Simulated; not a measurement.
# Relaxation around Al on the Li site in LiF

Al on the Li site in LiF, a crystal with space group Fm3̄m: charge state +1, in a supercell of 54 atoms whose total spin moment was set to 1 μB. The atoms were relaxed with PBEsol.

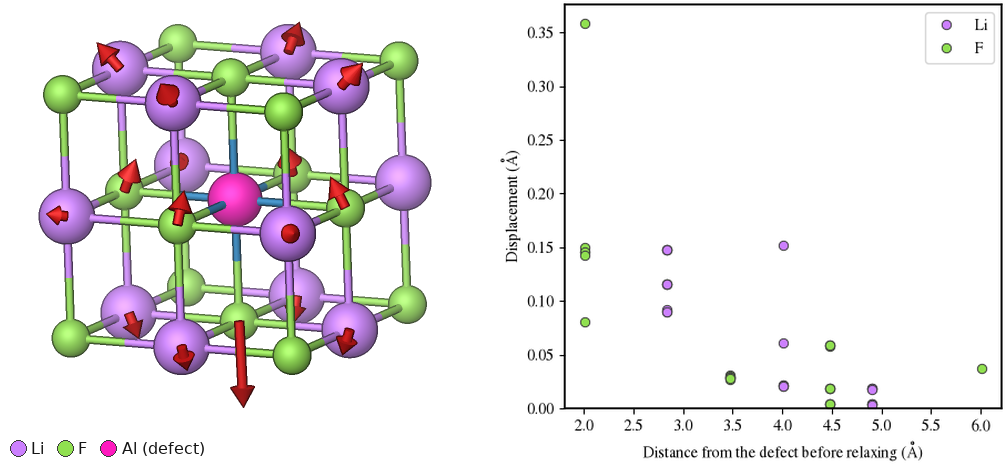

Left: the surroundings of the defect before relaxing, with arrows 4 times as long as the displacements. Right: how far each other atom moves.

The nearest neighbours of the Al atom are six F. Some of them move toward it and others away: F from 2.00 Å to 1.84–2.44 Å. The largest displacement of another atom is 0.36 Å; beyond 4.2 Å, half the shortest distance between a defect and its periodic image, no atom moves by more than 0.06 Å.

Run time: 70 s on 4 threads of Arm Neoverse V1, shared host (relaxation of atoms, PBEsol, spin-polarised, Li26AlF27, 54 atoms, charge +1, k-mesh 1×1×1, cutoff 420 eV).
